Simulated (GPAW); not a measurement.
# The band structure of CaGaSiH

CaGaSiH, trigonal, space group P3m1 (No. 156), a = 4.091 Å and c = 4.763 Å. The plot shows bands computed with LDA in GPAW (a plane-wave cutoff of 600 eV). Dots are the computed points. Zero is the top of the valence band.

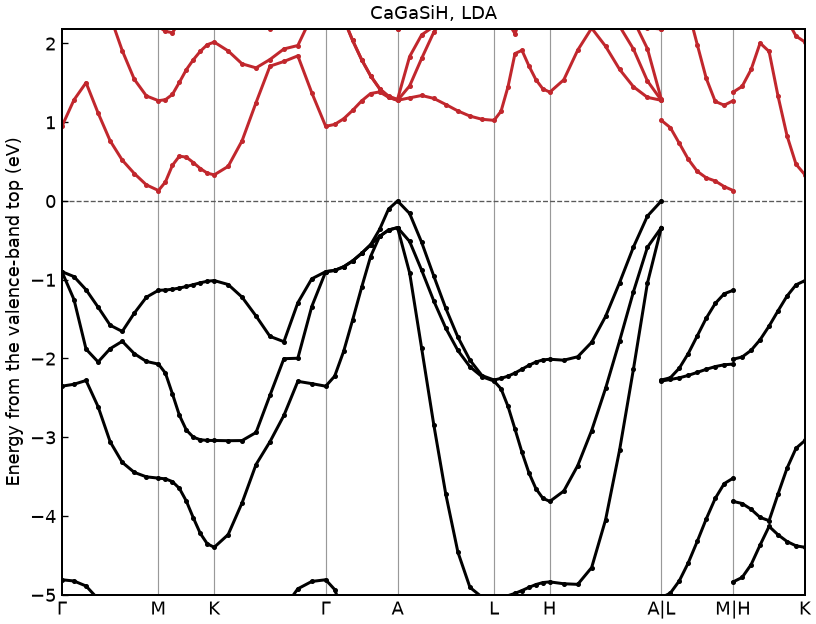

## Exercises

1. Where on the path does the valence band peak?
2. Where is the bottom of the conduction band?
3. Is the gap on this path direct, and how large is it?

## Answers

1. At A.
2. At M.
3. Indirect, 0.13 eV; the smallest vertical gap is 1.27 eV.

LDA as a rule gives too small a gap, so the measured one is probably larger.

Wall times in the study that this comes from, which may hold more runs than are used here (GPAW, LDA, CaGaSiH, 4 atoms, cutoff 600 eV), all on 4 MPI ranks of Arm Neoverse V1, shared host:

| run | k-mesh | wall time |
| --- | --- | --- |
| SCF | 6×6×6 | 9.7 s |
| bands | – | 15 s |

Each time is that of one step. Some steps read the files of earlier runs, which need not all be listed here.
